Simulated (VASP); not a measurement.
# A vacancy on the Si site in a supercell of CoSi2, part 2 of 5

Aim: the formation energy and local structure of a vacancy on the Si site in CoSi2. The start is a cell from a database of measured crystal structures.

VASP 6.6.1, plane waves and PAW; the level of theory is named at each step.

Still holding for the runs below: A U on the itinerant d states of such a compound is hard to justify; it moves the bands at the Fermi level.

So far. Step 2 (Relaxing the host crystal): The run ended after 3 ionic steps, 0.046 eV below its first step, once forces and stress met EDIFFG = -0.02.

The database entry behind the starting cell differs from later determinations by our own check (0.1 to 0.3 % short, probably kX units), so it need not match the best structure at ambient conditions.

## (3) The supercell without the defect

This step: PBEsol, DFT+U (Co d 3 eV), spin-polarised from a ferromagnetic start; plane waves and PAW (Co, Si) (VASP 6.6.1).

System of this step: CoSi2. The structure is cubic, space group Fm-3m (No. 225). Conventional cell: a = 5.275 Å, b = 5.275 Å, c = 5.275 Å, α = 90.00°, β = 90.00°, γ = 90.00°. Nearest to Co lie 8 Si at 2.28 Å. Nearest to Si lie 4 Co at 2.28 Å. Farther neighbours are not listed.

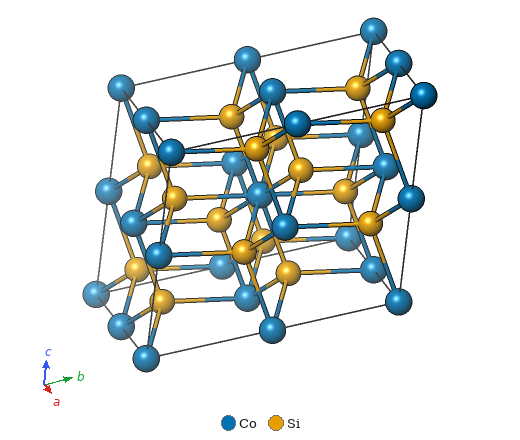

The cell of this step (cobalt blue, silicon orange). Some periodic images of atoms are drawn too.

The same cell, mesh and cutoff without the defect give the energy to subtract and, in a gapped host, the band edges to count from, so that most errors cancel.

INCAR

```
SYSTEM = CoSi2
PREC = Normal
ENCUT = 300
EDIFF = 1E-05
NELM = 120
ISMEAR = 1
SIGMA = 0.2
LREAL = Auto
ALGO = Fast
GGA = PS
NBANDS = 114
ISPIN = 2
MAGMOM = 2 2 2 2 2 2 2 2 0 0 0 0 0 0 0 0 0 0 0 0 0 0 0 0
LDAU = .TRUE.
LDAUTYPE = 2
LDAUL = 2 -1
LDAUU = 3 0
LDAUJ = 0 0
LDAUPRINT = 1
LASPH = .TRUE.
LMAXMIX = 4
LORBIT = 11
LWAVE = .FALSE.
LCHARG = .FALSE.
KPAR = 4
```

POSCAR

```
CoSi2
1.0
    0.0000000000      5.2748974392      5.2748974392
    5.2748974392      0.0000000000      5.2748974392
    5.2748974392      5.2748974392      0.0000000000
Co Si
8 16
Direct
    0.0000000000      0.0000000000      0.0000000000
    0.0000000000      0.0000000000      0.5000000000
    0.0000000000      0.5000000000      0.0000000000
    0.0000000000      0.5000000000      0.5000000000
    0.5000000000      0.0000000000      0.0000000000
    0.5000000000      0.0000000000      0.5000000000
    0.5000000000      0.5000000000      0.0000000000
    0.5000000000      0.5000000000      0.5000000000
    0.3750000000      0.3750000000      0.3750000000
    0.3750000000      0.3750000000      0.8750000000
    0.3750000000      0.8750000000      0.3750000000
    0.3750000000      0.8750000000      0.8750000000
    0.8750000000      0.3750000000      0.3750000000
    0.8750000000      0.3750000000      0.8750000000
    0.8750000000      0.8750000000      0.3750000000
    0.8750000000      0.8750000000      0.8750000000
    0.1250000000      0.1250000000      0.1250000000
    0.1250000000      0.1250000000      0.6250000000
    0.1250000000      0.6250000000      0.1250000000
    0.1250000000      0.6250000000      0.6250000000
    0.6250000000      0.1250000000      0.1250000000
    0.6250000000      0.1250000000      0.6250000000
    0.6250000000      0.6250000000      0.1250000000
    0.6250000000      0.6250000000      0.6250000000
```

KPOINTS

```
Automatic mesh
0
Gamma
4 4 4
0 0 0
```

The projector-augmented-wave data sets are Co and Si (PBE family, release 64).

The run is started by

```
> mpirun -np 4 vasp_std
```

The program printed:

```text
[banner, memory and clock lines left out]
running    4 mpi-ranks, on    1 nodes
 distrk:  each k-point on    1 cores,    4 groups
 distr:  one band on    1 cores,    1 groups

 POSCAR found type information on POSCAR CoSi
 POSCAR found :  2 types and      24 ions
 [... a notice as in an earlier step ...]

 LDA part: xc-table for (Slater+PW92), standard interpolation
 POSCAR, INCAR and KPOINTS ok, starting setup
 FFT: planning ... GRIDC
 FFT: planning ... GRID_SOFT
 FFT: planning ... GRID
 WAVECAR not read
 entering main loop
       N       E                     dE             d eps       ncg     rms          rms(c)
DAV:   1     0.713827445029E+03    0.71383E+03   -0.36045E+04  3648   0.793E+02
DAV:   2    -0.700305637563E+02   -0.78386E+03   -0.71384E+03  3738   0.232E+02
DAV:   3    -0.148470967845E+03   -0.78440E+02   -0.72649E+02  4108   0.833E+01
DAV:   4    -0.151620486016E+03   -0.31495E+01   -0.31104E+01  4400   0.177E+01
DAV:   5    -0.151715786593E+03   -0.95301E-01   -0.95205E-01  4900   0.279E+00    0.448E+01
RMM:   6    -0.173240709360E+03   -0.21525E+02   -0.13960E+02  4133   0.494E+01    0.419E+01
RMM:   7    -0.147469478651E+03    0.25771E+02   -0.58546E+01  3683   0.320E+01    0.151E+01
RMM:   8    -0.146917825484E+03    0.55165E+00   -0.19418E+00  4026   0.461E+00    0.435E+00
RMM:   9    -0.146946025279E+03   -0.28200E-01   -0.43608E-01  4144   0.193E+00    0.249E+00
RMM:  10    -0.146924915229E+03    0.21110E-01   -0.15829E-01  4294   0.147E+00    0.772E-01
RMM:  11    -0.146931690400E+03   -0.67752E-02   -0.52639E-02  4613   0.508E-01    0.686E-01
RMM:  12    -0.146933401066E+03   -0.17107E-02   -0.86485E-03  4549   0.257E-01    0.236E-01
RMM:  13    -0.146933515144E+03   -0.11408E-03   -0.29545E-03  4498   0.152E-01    0.128E-01
RMM:  14    -0.146933652594E+03   -0.13745E-03   -0.77393E-04  4798   0.749E-02    0.936E-02
RMM:  15    -0.146933658875E+03   -0.62809E-05   -0.14565E-04  4562   0.309E-02    0.598E-02
RMM:  16    -0.146933664770E+03   -0.58953E-05   -0.33436E-05  3329   0.156E-02
   1 F= -.14693366E+03 E0= -.14694555E+03  d E =0.356499E-01  mag=     0.0010
```

Wall time 27 s (4 MPI ranks of Intel Xeon 6975P-C (Granite Rapids), shared host); peak memory 1.2 GiB.

OUTCAR, selected parts (step 3):

```text
  LATTYP: Found a face centered cubic cell.
 ALAT       =    10.5497948784

The static configuration has the point symmetry O_h .

 Found      8 irreducible k-points:

   k-points           NKPTS =      8   k-points in BZ     NKDIM =      8   number of bands    NBANDS=    114

   dimension x,y,z NGX =    32 NGY =   32 NGZ =   32
   dimension x,y,z NGXF=    64 NGYF=   64 NGZF=   64

   ENCUT  =  300.0 eV  22.05 Ry    4.70 a.u.  10.54 10.54 10.54*2*pi/ulx,y,z

   NELECT =     136.0000    total number of electrons

atom =   1  type =  1  l = 2

 onsite density matrix

spin component  1

  0.7511 -0.0000  0.0000 -0.0000  0.0000
 -0.0000  0.7511 -0.0000 -0.0000 -0.0000
  0.0000 -0.0000  0.8275 -0.0000  0.0000
 -0.0000 -0.0000 -0.0000  0.7511 -0.0000
  0.0000 -0.0000  0.0000 -0.0000  0.8275

spin component  2

  0.7512 -0.0000  0.0000 -0.0000  0.0000
 -0.0000  0.7512 -0.0000 -0.0000 -0.0000
  0.0000 -0.0000  0.8276 -0.0000  0.0000
 -0.0000 -0.0000 -0.0000  0.7512 -0.0000
  0.0000 -0.0000  0.0000 -0.0000  0.8276

 occupancies and eigenvectors

  o =  0.7511  v =  0.0000 -0.9729  0.0000 -0.2312 -0.0000  0.0000  0.0000  0.0000  0.0000  0.0000      0.0000  0.0000  0.0000  0.0000  0.0000  0.0000  0.0000  0.0000  0.0000  0.0000
  o =  0.7511  v =  1.0000  0.0000  0.0000  0.0000  0.0000  0.0000  0.0000  0.0000  0.0000  0.0000      0.0000  0.0000  0.0000  0.0000  0.0000  0.0000  0.0000  0.0000  0.0000  0.0000
  o =  0.7511  v =  0.0000  0.2312  0.0000 -0.9729  0.0000  0.0000  0.0000  0.0000  0.0000  0.0000      0.0000  0.0000  0.0000  0.0000  0.0000  0.0000  0.0000  0.0000  0.0000  0.0000
  o =  0.7512  v =  0.0000  0.0000  0.0000  0.0000  0.0000  0.0000  0.9888 -0.0000  0.1492 -0.0000      0.0000  0.0000  0.0000  0.0000  0.0000  0.0000  0.0000  0.0000  0.0000  0.0000
  o =  0.7512  v =  0.0000  0.0000  0.0000  0.0000  0.0000  1.0000  0.0000  0.0000  0.0000  0.0000      0.0000  0.0000  0.0000  0.0000  0.0000  0.0000  0.0000  0.0000  0.0000  0.0000
  o =  0.7512  v =  0.0000  0.0000  0.0000  0.0000  0.0000  0.0000 -0.1492 -0.0000  0.9888 -0.0000      0.0000  0.0000  0.0000  0.0000  0.0000  0.0000  0.0000  0.0000  0.0000  0.0000
  o =  0.8275  v =  0.0000 -0.0000 -0.2281 -0.0000 -0.9736  0.0000  0.0000  0.0000  0.0000  0.0000      0.0000  0.0000  0.0000  0.0000  0.0000  0.0000  0.0000  0.0000  0.0000  0.0000
  o =  0.8275  v =  0.0000  0.0000  0.9736  0.0000 -0.2281  0.0000  0.0000  0.0000  0.0000  0.0000      0.0000  0.0000  0.0000  0.0000  0.0000  0.0000  0.0000  0.0000  0.0000  0.0000
  o =  0.8276  v =  0.0000  0.0000  0.0000  0.0000  0.0000  0.0000 -0.0000  0.0510 -0.0000 -0.9987      0.0000  0.0000  0.0000  0.0000  0.0000  0.0000  0.0000  0.0000  0.0000  0.0000
  o =  0.8276  v =  0.0000  0.0000  0.0000  0.0000  0.0000  0.0000  0.0000  0.9987  0.0000  0.0510      0.0000  0.0000  0.0000  0.0000  0.0000  0.0000  0.0000  0.0000  0.0000  0.0000

atom =   2  type =  1  l = 2

 onsite density matrix

spin component  1

  0.7511 -0.0000  0.0000 -0.0000  0.0000
 -0.0000  0.7511 -0.0000 -0.0000 -0.0000
  0.0000 -0.0000  0.8275 -0.0000  0.0000
 -0.0000 -0.0000 -0.0000  0.7511  0.0000
  0.0000 -0.0000  0.0000  0.0000  0.8275

spin component  2

  0.7512 -0.0000  0.0000 -0.0000  0.0000
 -0.0000  0.7512 -0.0000 -0.0000 -0.0000
  0.0000 -0.0000  0.8276 -0.0000  0.0000
 -0.0000 -0.0000 -0.0000  0.7512  0.0000
  0.0000 -0.0000  0.0000  0.0000  0.8276

 occupancies and eigenvectors

  o =  0.7511  v =  0.0000 -0.0566  0.0000  0.9984  0.0000  0.0000  0.0000  0.0000  0.0000  0.0000      0.0000  0.0000  0.0000  0.0000  0.0000  0.0000  0.0000  0.0000  0.0000  0.0000
  o =  0.7511  v =  0.0000  0.9984  0.0000  0.0566  0.0000  0.0000  0.0000  0.0000  0.0000  0.0000      0.0000  0.0000  0.0000  0.0000  0.0000  0.0000  0.0000  0.0000  0.0000  0.0000
  o =  0.7511  v =  1.0000  0.0000  0.0000  0.0000  0.0000  0.0000  0.0000  0.0000  0.0000  0.0000      0.0000  0.0000  0.0000  0.0000  0.0000  0.0000  0.0000  0.0000  0.0000  0.0000
  o =  0.7512  v =  0.0000  0.0000  0.0000  0.0000  0.0000  0.0000 -0.9258 -0.0000 -0.3780  0.0000      0.0000  0.0000  0.0000  0.0000  0.0000  0.0000  0.0000  0.0000  0.0000  0.0000
  o =  0.7512  v =  0.0000  0.0000  0.0000  0.0000  0.0000  1.0000  0.0000  0.0000  0.0000  0.0000      0.0000  0.0000  0.0000  0.0000  0.0000  0.0000  0.0000  0.0000  0.0000  0.0000
  o =  0.7512  v =  0.0000  0.0000  0.0000  0.0000  0.0000  0.0000 -0.3780 -0.0000  0.9258 -0.0000      0.0000  0.0000  0.0000  0.0000  0.0000  0.0000  0.0000  0.0000  0.0000  0.0000
  o =  0.8275  v =  0.0000 -0.0000 -0.0751 -0.0000  0.9972  0.0000  0.0000  0.0000  0.0000  0.0000      0.0000  0.0000  0.0000  0.0000  0.0000  0.0000  0.0000  0.0000  0.0000  0.0000
  o =  0.8275  v =  0.0000  0.0000 -0.9972  0.0000 -0.0751  0.0000  0.0000  0.0000  0.0000  0.0000      0.0000  0.0000  0.0000  0.0000  0.0000  0.0000  0.0000  0.0000  0.0000  0.0000
  o =  0.8276  v =  0.0000  0.0000  0.0000  0.0000  0.0000  0.0000  0.0000 -0.0672  0.0000  0.9977      0.0000  0.0000  0.0000  0.0000  0.0000  0.0000  0.0000  0.0000  0.0000  0.0000
  o =  0.8276  v =  0.0000  0.0000  0.0000  0.0000  0.0000  0.0000  0.0000 -0.9977 -0.0000 -0.0672      0.0000  0.0000  0.0000  0.0000  0.0000  0.0000  0.0000  0.0000  0.0000  0.0000

atom =   3  type =  1  l = 2

 onsite density matrix

spin component  1

[...]
66       9.5458      1.00000
     67       9.5985      1.00000
     68       9.5985      1.00000
     69      11.8389     -0.00000
     70      11.8389     -0.00000
     71      11.8389     -0.00000
     72      11.8389     -0.00000
     73      12.6234     -0.00000
    ...

 k-point     4 :       0.2500    0.2500    0.0000
  band No.  band energies     occupation
    ...
     61       9.2167      1.00000
     62       9.6412      1.00000
     63       9.6412      1.00000
     64       9.6412      1.00000
     65       9.6412      1.00000
     66      10.5208      0.34912
     67      10.5208      0.34912
     68      10.5208      0.34910
     69      10.5208      0.34906
     70      11.9446     -0.00000
    ...

  Total        0.5145625      0.5145625      0.5145625      0.0000000     -0.0000000      0.0000000
  in kB        2.8085145      2.8085145      2.8085145      0.0000000     -0.0000000      0.0000000
  external PRESSURE =       2.8085145 kB  Pullay stress =       0.0000000 kB

  energy-cutoff  :      300.00
  volume of cell :      293.54
      direct lattice vectors                 reciprocal lattice vectors
     0.000000000  5.274897439  5.274897439    -0.094788573  0.094788573  0.094788573
     5.274897439  0.000000000  5.274897439     0.094788573 -0.094788573  0.094788573
     5.274897439  5.274897439  0.000000000     0.094788573  0.094788573 -0.094788573

 POSITION                                       TOTAL-FORCE (eV/Angst)
 -----------------------------------------------------------------------------------
      0.00000      0.00000      0.00000        -0.000000     -0.000000      0.000000
      2.63745      2.63745      0.00000        -0.000000     -0.000000      0.000000
      2.63745      0.00000      2.63745        -0.000000     -0.000000      0.000000
      5.27490      2.63745      2.63745        -0.000000     -0.000000      0.000000
      0.00000      2.63745      2.63745        -0.000000     -0.000000      0.000000
      2.63745      5.27490      2.63745        -0.000000     -0.000000      0.000000
      2.63745      2.63745      5.27490        -0.000000     -0.000000      0.000000
      5.27490      5.27490      5.27490        -0.000000     -0.000000      0.000000
      3.95617      3.95617      3.95617         0.000000      0.000000     -0.000000
      6.59362      6.59362      3.95617         0.000000      0.000000     -0.000000
      6.59362      3.95617      6.59362         0.000000      0.000000     -0.000000
      9.23107      6.59362      6.59362         0.000000      0.000000     -0.000000
      3.95617      6.59362      6.59362         0.000000      0.000000     -0.000000
      6.59362      9.23107      6.59362         0.000000      0.000000     -0.000000
      6.59362      6.59362      9.23107         0.000000      0.000000     -0.000000
      9.23107      9.23107      9.23107         0.000000      0.000000      0.000000
      1.31872      1.31872      1.31872        -0.000000     -0.000000      0.000000
      3.95617      3.95617      1.31872        -0.000000      0.000000      0.000000
      3.95617      1.31872      3.95617        -0.000000     -0.000000      0.000000
      6.59362      3.95617      3.95617        -0.000000     -0.000000      0.000000
      1.31872      3.95617      3.95617        -0.000000     -0.000000      0.000000
      3.95617      6.59362      3.95617        -0.000000     -0.000000      0.000000
      3.95617      3.95617      6.59362        -0.000000     -0.000000      0.000000
      6.59362      6.59362      6.59362        -0.000000     -0.000000      0.000000
 -----------------------------------------------------------------------------------
    total drift:                                0.000000     -0.000000     -0.000000

  FREE ENERGIE OF THE ION-ELECTRON SYSTEM (eV)
  ---------------------------------------------------
  free  energy   TOTEN  =      -146.9336647699 eV

  energy  without entropy=     -146.9693146971  energy(sigma->0) =     -146.94554808

 total charge
# of ion       s       p       d       tot
------------------------------------------
    1        0.557   0.755   7.772   9.084
    2        0.557   0.755   7.772   9.084
    3        0.557   0.755   7.772   9.084
    4        0.557   0.755   7.772   9.084
    5        0.557   0.755   7.772   9.084
    6        0.557   0.755   7.772   9.084
    7        0.557   0.755   7.772   9.084
    8        0.557   0.755   7.772   9.084
    9        0.717   0.900   0.000   1.617
   10        0.717   0.900   0.000   1.617
   11        0.717   0.900   0.000   1.617
   12        0.717   0.900   0.000   1.617
   13        0.717   0.900   0.000   1.617
   14        0.717   0.900   0.000   1.617
   15        0.717   0.900   0.000   1.617
   16        0.717   0.900   0.000   1.617
   17        0.717   0.900   0.000   1.617
   18        0.717   0.900   0.000   1.617
   19        0.717   0.900   0.000   1.617
   20        0.717   0.900   0.000   1.617
   21        0.717   0.900   0.000   1.617
   22        0.717   0.900   0.000   1.617
   23        0.717   0.900   0.000   1.617
   24        0.717   0.900   0.000   1.617
--------------------------------------------------
tot         15.924  20.437  62.178  98.539

 magnetization (x)
# of ion       s       p       d       tot
------------------------------------------
    1        0.000  -0.000   0.000   0.000
    2        0.000  -0.000   0.000   0.000
    3        0.000  -0.000   0.000   0.000
    4        0.000  -0.000   0.000   0.000
    5        0.000  -0.000   0.000   0.000
    6        0.000  -0.000   0.000   0.000
    7        0.000  -0.000   0.000   0.000
    8        0.000  -0.000   0.000   0.000
    9       -0.000  -0.000   0.000  -0.000
   10       -0.000  -0.000   0.000  -0.000
   11       -0.000  -0.000   0.000  -0.000
   12       -0.000  -0.000   0.000  -0.000
   13       -0.000  -0.000   0.000  -0.000
   14       -0.000  -0.000   0.000  -0.000
   15       -0.000  -0.000   0.000  -0.000
   16       -0.000  -0.000   0.000  -0.000
   17       -0.000  -0.000   0.000  -0.000
   18       -0.000  -0.000   0.000  -0.000
   19       -0.000  -0.000   0.000  -0.000
   20       -0.000  -0.000   0.000  -0.000
   21       -0.000  -0.000   0.000  -0.000
   22       -0.000  -0.000   0.000  -0.000
   23       -0.000  -0.000   0.000  -0.000
   24       -0.000  -0.000   0.000  -0.000
--------------------------------------------------
tot          0.000  -0.000   0.000   0.000

[... 1 part as in an earlier step ...]

[... 11 further parts left out ...]
[key lines of the parts left out:]
E-fermi :  10.4845
```

This step gave:

```
electronic steps        : 16
electrons               : 136
free energy (TOTEN)     : -146.9337 eV
energy at zero smearing : -146.9455 eV
Fermi energy            : 10.48 eV
```

The spin moment in the PAW sphere vanishes on all atoms.

The host is treated as a metal, as its relaxation found a gap under 0.3 eV or none, and only the neutral defect is run.

[end of part 2 of 5]

[Lines on the potential files, build, host, timing and source positions are cut from VASP's logs without a mark.]

[Logs are printed without paths, hosts, clocks, repeated set-up lines and the standing remarks that a program may print on its own settings, such as how far it seeks lower states.]

[Hosts, paths, dates, database ids (printed as entryN), source tags and the programs' standing remarks are cut or masked in the printed files.]

[Runs that stopped without an error message from VASP are left out.]

[In band tables of VASP the shares of atoms and orbitals are scaled to a sum of 1 inside the atoms' spheres.]
